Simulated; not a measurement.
# Phonons of ZrPbO3 (Pm-3m) against volume, part 2 of 2

Wanted: mode Grüneisen parameters of ZrPbO3 (Pm-3m).

DFT PBEsol, scalar-relativistic, plane waves, PAW; PAW set soft_1.

So far, highest frequency on the path or at a solved wavevector (cm⁻¹): step 2 (phonons on a q mesh) 834.

**4. Phonons at the other volume, volume ratio 0.97**

The phonons are repeated at this volume on the same k and q meshes.

Input file input.yaml:

```yaml
crystal:
  lattice:
    - [4.0993387981, 0.0, 0.0]
    - [0.0, 4.0993387981, 0.0]
    - [0.0, 0.0, 4.0993387981]
  atoms:
    - { symbol: Zr, position: [0.0, 0.0, 0.0] }
    - { symbol: Pb, position: [0.5, 0.5, 0.5] }
    - { symbol: O, position: [0.5, 0.0, 0.0] }
    - { symbol: O, position: [0.0, 0.0, 0.5] }
    - { symbol: O, position: [0.0, 0.5, 0.0] }
kpoints:
  mp_grid: { grid: [12, 12, 12] }
hamiltonian:
  xc: pbesol
  pseudopotentials: { kind: paw, paw: { folder: soft_1 }, xc_functional: pbe }
scf:
  occupations: { method: fixed }
output:
  eigenvalues: true
phonons:
  method: dfpt
  dielectric: true
  rigid_motions: translations
  qmesh: [2, 2, 2]
  temperatures: { t_max: 1000, t_step: 50 }
  qpath:
    path:
      - [[0.0, 0.0, 0.0], [0.0, 0.5, 0.0], [0.5, 0.5, 0.0], [0.0, 0.0, 0.0], [0.5, 0.5, 0.5], [0.0, 0.5, 0.0]]
      - [[0.5, 0.5, 0.5], [0.5, 0.5, 0.0]]
    npoints: 10
```

Command:

```sh
$ dft run input.yaml --threads 4 --pin off --max-ram 10240MiB --backend cpu --events-out ev --progress --plain --runs-dir out
```

Numbers of over 12 decimals in the logs are rounded to 6 here.

The log of the run:

```text
[...]
Crystal: 5 atoms, lattice volume = 68.888 Å³
Basis set: ecut = 420 eV, 1357 PW (Γ), exchange–correlation on 60×60×60 points (8 copies of the dense FFT grid, shifted against one another)
Bands: 27, of which v1, the nominal top of the filled ones, is band 22 counted from 1 (21 counted from 0)
Symmetry: 48 space group operations
k-points: 518 of 1728 (irreducible under 2 space group operations, time reversal used)
[...]
SCF iter   1: F=—  HF=-17574.450463 eV  |F-HF|=—  |Δ(HF+E_count)|=         —  Δρ=5.76e-2  dr2=4.06e0  ethr=3.10e-3  ⟨swp⟩=4.6  Hψ=55123  notcnv=0  defer=1296
[...]
SCF iter  10: F=-17573.036067 eV  HF=-17573.036067 eV  |F-HF|=3.64e-12  |Δ(HF+E_count)|=  5.06e-10  Δρ=1.26e-7  dr2=1.06e-11  ethr=1.00e-12  ⟨swp⟩=12.5  Hψ=87648  notcnv=0
SCF 1 converged in 10 iterations: F = -17573.036067 eV  dr2 = 1.06e-11
[...]
DFPT response loops at Γ: preconditioner auto → none (the input reference at scf.mixing.eps_inf says where Resta's filter doesn't serve); β = 0.50; Broyden in place of MSR1
── the response to a field inside a basis, on 12×12×12 k-points: an SCF that follows is theirs, and a resumed run solves both again ──
Bands: 23, of which v1, the nominal top of the filled ones, is band 22 counted from 1 (21 counted from 0)
k-points: 56 of 1728
[...]
Eigensolver: Dense (56 Hₖ)
SCF iter   1: F=—  HF=-17573.027998 eV  |F-HF|=—  |Δ(HF+E_count)|=         —  Δρ=3.19e-4  dr2=1.25e-5  ethr=1.00e-1
[...]
SCF iter   4: F=-17573.028001 eV  HF=-17573.028001 eV  |F-HF|=1.71e-10  |Δ(HF+E_count)|=   1.99e-7  Δρ=2.36e-6  dr2=2.70e-9  ethr=1.09e-9
SCF 1 converged in 4 iterations: F = -17573.028001 eV  dr2 = 2.70e-9
[...]
NSCF: frozen V_eff on 84 k-points
[...]
SCF converged after 10 iterations
Free energy (F): -17573.036067 eV
[...]
Internal energy: -17573.036067 eV  (E = F + TS)
E sigma→0 (E₀):  -17573.036067 eV
Fermi energy:    10.155230 eV
[...]
--- Band table (eV; the first three rows and the last of 518) ---
  k-point 0: bands = [... 18 lower, 9.0099, 9.7703, 9.7703, 9.7703, 13.8853, 13.8853, 13.8853, 16.8196, ... 1 higher]
  k-point 1: bands = [... 18 lower, 8.9922, 9.5500, 9.7551, 9.7551, 13.8881, 14.0375, 14.0375, 16.3646, ... 1 higher]
  k-point 2: bands = [... 18 lower, 8.9447, 9.1128, 9.7290, 9.7290, 13.8960, 14.4308, 14.4308, 15.4557, ... 1 higher]
  k-point 517: bands = [... 18 lower, 6.5456, 10.0649, 10.0649, 10.0649, 15.9791, 15.9791, 15.9791, 17.6524, ... 1 higher]
--- Phonons (Γ-DFPT): 4 representative perturbations + reference, on 518 of 1728 k-points (Σ response iterations 13) ---
  k mesh reduced under 2 symmetry operations, with k and −k counted as one. Each operation leaves every solved perturbation unchanged. A smaller set is not considered because the run solves the response to a homogeneous field
  ASR residual: 7.024e-5 → 0.000e0 eV/Å²; symmetrization residual: 2.983e-6 eV/Å²
  ASR residual per site (eV/Å²): 7.02e-5 1.02e-5 2.39e-5 2.39e-5 2.39e-5
[...]
ε∞ (high-frequency dielectric tensor):
        6.934836     0.000000    -0.000000
        0.000000     6.934836     0.000000
       -0.000000     0.000000     6.934836
  softest optical mode at Γ: -139.21 cm⁻¹; the repairs (sum rule, projections) moved no ω² at Γ by more than (1.08 cm⁻¹)²
  Born effective charges Z* (e; rows j = field, columns β = displacement):
    site 0:
         5.92973    0.00000    0.00000
        -0.00000    5.92973    0.00000
         0.00000   -0.00000    5.92973
    site 1:
         3.93001   -0.00000   -0.00000
         0.00000    3.93001    0.00000
         0.00000   -0.00000    3.93001
    site 2:
        -4.88523   -0.00000    0.00000
        -0.00000   -2.48726    0.00000
         0.00000   -0.00000   -2.48726
    site 3:
        -2.48726    0.00000    0.00000
        -0.00000   -2.48726    0.00000
         0.00000    0.00000   -4.88523
    site 4:
        -2.48726    0.00000    0.00000
         0.00000   -4.88523    0.00000
         0.00000    0.00000   -2.48726
  Z* charge neutrality: 1.747e-3 e pre-enforcement
  solved inside a basis spanned on kpoints, on 12×12×12 k-points, its susceptibility summed on 16×16×16: ε∞ is read to err by 2.1e-2, Z* by 2.0e-2 e (field_mesh: kpoints solves on kpoints); Z* is corrected for what the basis lacks
  optical modes at Γ without the LO–TO term, one row a degenerate level:
      ω (cm⁻¹)  modes    IR ((D/Å)²/amu)
       -139.21      3            80.7037
         24.52      3             0.0000
        146.33      3            25.9206
        593.06      3            81.9817
  optical modes at Γ + LO–TO along q̂ = [1.0000, 0.0000, 0.0000]:
      ω (cm⁻¹)  modes    IR ((D/Å)²/amu)
       -139.21      2            53.8025
         24.52      3             0.0000
         91.70      1             0.5822
        146.33      2            17.2804
        317.40      1            13.6656
        593.06      2            54.6544
        724.76      1            48.6209
  optical modes at Γ + LO–TO along q̂ = [0.0000, 1.0000, 0.0000]:
      ω (cm⁻¹)  modes    IR ((D/Å)²/amu)
       -139.21      2            53.8025
         24.52      3             0.0000
         91.70      1             0.5822
        146.33      2            17.2804
        317.40      1            13.6656
        593.06      2            54.6544
        724.76      1            48.6209
  optical modes at Γ + LO–TO along q̂ = [0.0000, 0.0000, 1.0000]:
      ω (cm⁻¹)  modes    IR ((D/Å)²/amu)
       -139.21      2            53.8025
         24.52      3             0.0000
         91.70      1             0.5822
        146.33      2            17.2804
        317.40      1            13.6656
        593.06      2            54.6544
        724.76      1            48.6209
--- Phonons (arbitrary-q DFPT): 4 irreducible q on the 2×2×2 mesh ---
[...]
interpolated dispersion: 63 rows × 15 modes
[...]
```

Wall time 6.7 min (4 threads of Intel Xeon Platinum 8259CL at 2.50GHz (Skylake/Cascade Lake), shared host); peak memory 3.7 GiB.

Numbers from this step:

| Quantity | Value |
| --- | --- |
| sum-rule residual before enforcement | 7.02e-5 eV/Å² |
| miss of the charge sum rule | 0.001747 e |
| estimated error of the dielectric tensor | 0.02053 |
| estimated error of the Born charges | 0.01982 e |
| lowest frequency on the path | -195.4 cm⁻¹ |
| highest frequency on the path or at a solved wavevector | 872.9 cm⁻¹ |
| highest optical mode at the zone centre (no LO-TO term) | 593.1 cm⁻¹ |
| lowest optical zone-centre mode | -139.2 cm⁻¹ |
| mean high-frequency dielectric constant | 6.935 |
| largest Born charge (third of the trace) | 5.930 e |
| top of the zone-centre spectrum with the field | 724.8 cm⁻¹ |
| lowest mode on the q mesh (acoustic modes at Γ apart) | -195.4 cm⁻¹ |

Frequencies (cm⁻¹) solved at each irreducible wavevector; negative means imaginary. Frequencies by wavevector, by row:

```
q in reciprocal lattice units  star  mode 1  mode 2  mode 3  mode 4  mode 13  mode 14  mode 15
                        0 0 0     1  -139.2  -139.2  -139.2       0    593.1    593.1    593.1
                     0 0 -0.5     3   -50.7   -50.7    44.8    44.8    589.1    589.1    788.4
                  0 -0.5 -0.5     3  -189.6     -95     -95    13.2      584    646.7    842.8
               -0.5 -0.5 -0.5     1  -195.4  -195.4  -195.4   -44.6    636.8    636.8    872.9
```

The highest optical mode at the zone centre (no LO-TO term) is 593.1 cm⁻¹, +44.2 cm⁻¹ against the base run.

**5. Relaxing at another volume, volume ratio 1.03**

The volume is scaled by 1.03 and held; symmetry leaves nothing to relax, so this is a single point. The modes can then be followed against volume.

input.yaml, the sections that differ from step 4:

```yaml
crystal:
  lattice:
    - [4.1821760416, 0.0, 0.0]
    - [0.0, 4.1821760416, 0.0]
    - [0.0, 0.0, 4.1821760416]
  atoms:
    - { symbol: Zr, position: [0.0, 0.0, 0.0] }
    - { symbol: Pb, position: [0.5, 0.5, 0.5] }
    - { symbol: O, position: [0.5, 0.0, 0.0] }
    - { symbol: O, position: [0.0, 0.0, 0.5] }
    - { symbol: O, position: [0.0, 0.5, 0.0] }
output:
  forces: true
  stress: true
  eigenvalues: true
# kpoints, hamiltonian, scf: as in step 4
# phonons: removed
```

The log of the run:

```text
[...]
Crystal: 5 atoms, lattice volume = 73.149 Å³
Basis set: ecut = 420 eV, 1365 PW (Γ), exchange–correlation on 60×60×60 points (8 copies of the dense FFT grid, shifted against one another)
Bands: 27, of which v1, the nominal top of the filled ones, is band 22 counted from 1 (21 counted from 0)
Symmetry: 48 space group operations
[...]
k-points: 84 of 1728
[...]
--- Band table (eV; the first three rows and the last of 84) ---
  k-point 0: bands = [... 18 lower, 8.2732, 8.8288, 8.8288, 8.8288, 12.8710, 12.8710, 12.8710, 15.5243]
  k-point 1: bands = [... 18 lower, 8.2558, 8.6348, 8.8125, 8.8125, 12.8740, 13.0102, 13.0102, 15.1054]
  k-point 2: bands = [... 18 lower, 8.2093, 8.2639, 8.7879, 8.7879, 12.8825, 13.3693, 13.3693, 14.2526]
  k-point 83: bands = [... 18 lower, 5.7242, 9.2368, 9.2368, 9.2368, 14.7638, 14.7638, 14.7638, 16.2882]
[key lines of the parts left out:]
SCF converged after 8 iterations
Free energy (F): -17573.039590 eV
Fermi energy:    9.258959 eV
P = ⅓ Tr σ = -4.6962 GPa (-46.962 kbar)
```

Run time: 2.5 s. Hardware: 4 threads; peak memory 0.52 GiB; 8.8 s of CPU time.

This step gave:

```
pressure           : -4.696 GPa
gap on the k-mesh  : 2.253 eV
volume per atom    : 14.63 Å³
direct gap on mesh : 2.350 eV
```

The run ends at a pressure of -4.70 GPa.

**6. Phonons at the other volume, volume ratio 1.03**

The phonons are repeated at this volume on the same k and q meshes.

input.yaml: that of step 5 with these lines changed.

```diff
@@ -19,4 +19,13 @@
 output:
-  forces: true
-  stress: true
   eigenvalues: true
+phonons:
+  method: dfpt
+  dielectric: true
+  rigid_motions: translations
+  qmesh: [2, 2, 2]
+  temperatures: { t_max: 1000, t_step: 50 }
+  qpath:
+    path:
+      - [[0.0, 0.0, 0.0], [0.0, 0.5, 0.0], [0.5, 0.5, 0.0], [0.0, 0.0, 0.0], [0.5, 0.5, 0.5], [0.0, 0.5, 0.0]]
+      - [[0.5, 0.5, 0.5], [0.5, 0.5, 0.0]]
+    npoints: 10
```

The log of the run:

```text
[...]
Crystal: 5 atoms, lattice volume = 73.149 Å³
Basis set: ecut = 420 eV, 1365 PW (Γ), exchange–correlation on 60×60×60 points (8 copies of the dense FFT grid, shifted against one another)
Bands: 27, of which v1, the nominal top of the filled ones, is band 22 counted from 1 (21 counted from 0)
Symmetry: 48 space group operations
k-points: 518 of 1728 (irreducible under 2 space group operations, time reversal used)
[...]
ω (cm⁻¹)  modes    IR ((D/Å)²/amu)
[...]
optical modes at Γ + LO–TO along q̂ = [0.0000, 0.0000, 1.0000]:
      ω (cm⁻¹)  modes    IR ((D/Å)²/amu)
[...]
157.21      2            31.0607
        326.28      1            11.6047
        506.98      2            45.2259
        644.81      1            50.6120
--- Phonons (arbitrary-q DFPT): 4 irreducible q on the 2×2×2 mesh ---
[...]
interpolated dispersion: 63 rows × 15 modes
[...]
[key lines of the parts left out:]
SCF converged after 10 iterations
Free energy (F): -17573.039590 eV
Fermi energy:    9.259003 eV
```

Elapsed: 6.9 min, on 4 threads; peak memory 3.9 GiB; 26 min of CPU time.

This step gave:

```
sum-rule residual before enforcement                    : 1.54e-4 eV/Å²
miss of the charge sum rule                             : 0.002170 e
estimated error of the dielectric tensor                : 0.02109
estimated error of the Born charges                     : 0.01987 e
lowest frequency on the path                            : -170.1 cm⁻¹
highest frequency on the path or at a solved wavevector : 797.0 cm⁻¹
highest optical mode at the zone centre (no LO-TO term) : 507.0 cm⁻¹
lowest optical zone-centre mode                         : -132.2 cm⁻¹
mean high-frequency dielectric constant                 : 6.974
largest Born charge (third of the trace)                : 5.929 e
top of the zone-centre spectrum with the field          : 644.8 cm⁻¹
lowest mode on the q mesh (acoustic modes at Γ apart)   : -170.1 cm⁻¹
```

The highest optical mode at the zone centre (no LO-TO term) is 507.0 cm⁻¹, -41.9 cm⁻¹ against the base run.

**7. Grüneisen parameters**

The Grüneisen parameter of a mode is minus the logarithmic change of its frequency with volume, −d ln ω / d ln V; weighted by heat capacity it gives the expansion.

Numbers from this step:

```yaml
bulk_modulus: 170.1 GPa
```

Phonon branches along the path, in cm⁻¹:

```
    point  branch 1  branch 2  branch 3  branch 4  branch 12  branch 13  branch 14  branch 15
        Γ      -134      -134         0         0        323        549        549        684
        X       -55       -55        54        54        379        544        544        748
        M      -177       -90       -90       -16        352        537        602        804
        Γ      -134      -134         0         0        323        549        549        684
        R      -182      -182      -182       -52        297        592        592        834
        X       -55       -55        54        54        379        544        544        748
jump to R      -182      -182      -182       -52        297        592        592        834
        M      -177       -90       -90       -16        352        537        602        804
```

The same for volume x 0.97:

```
point  branch 1  branch 2  branch 3  branch 4  branch 12  branch 13  branch 14  branch 15
    Γ      -139      -139         0         0        317        593        593        725
    X       -51       -51        45        45        380        589        589        788
    M      -190       -95       -95        13        355        584        647        843
    Γ      -139      -139         0         0        317        593        593        725
    R      -195      -195      -195       -45        307        637        637        873
    X       -51       -51        45        45        380        589        589        788
    R      -195      -195      -195       -45        307        637        637        873
    M      -190       -95       -95        13        355        584        647        843
```

The same for volume x 1.03:

```
point  branch 1  branch 2  branch 3  branch 4  branch 12  branch 13  branch 14  branch 15
    Γ      -132      -132         0         0        326        507        507        645
    X       -58       -58        57        57        378        500        500        710
    M      -165       -86       -86       -25        349        491        558        766
    Γ      -132      -132         0         0        326        507        507        645
    R      -170      -170      -170       -58        298        548        548        797
    X       -58       -58        57        57        378        500        500        710
    R      -170      -170      -170       -58        298        548        548        797
    M      -165       -86       -86       -25        349        491        558        766
```

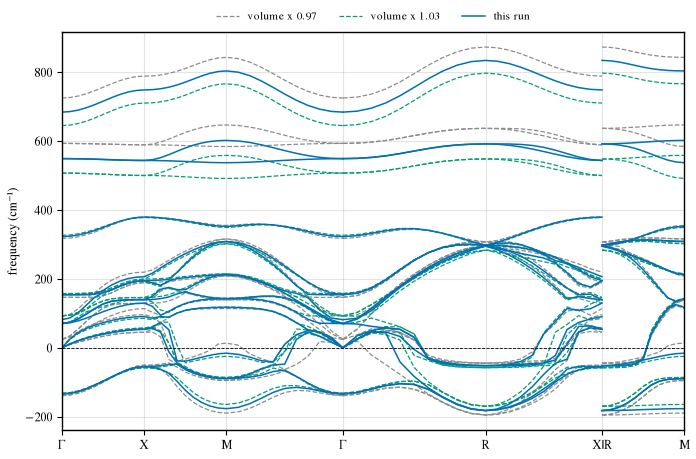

Phonon branches along the path; dashed: volume x 0.97 and volume x 1.03.

**8. Outcome**

| Property | Result |
| --- | --- |
| bulk modulus | 170 GPa |
| gap deformation potential | -1.97 eV |

**Reading.** No expansion is given, because modes are imaginary at one volume or more. Without the field, the highest optical mode at Γ goes from 593 to 507 cm⁻¹ as the cell grows, a Grüneisen parameter of 2.61. Branches are matched by rank, so values near crossings are rough. The q mesh stands for a supercell only 8.3 Å across, so branches between the solved wavevectors are rough. Spin-orbit coupling is left out, which can matter for the heavy elements here. The PAW files were made for PBE and serve the other functionals too.

[Logs are printed without paths, hosts, clocks, repeated set-up lines and the standing remarks that a program may print on its own settings, such as how far it seeks lower states.]

[Hosts, paths, dates, database ids (printed as entryN), source tags and the programs' standing remarks are cut or masked in the printed files.]
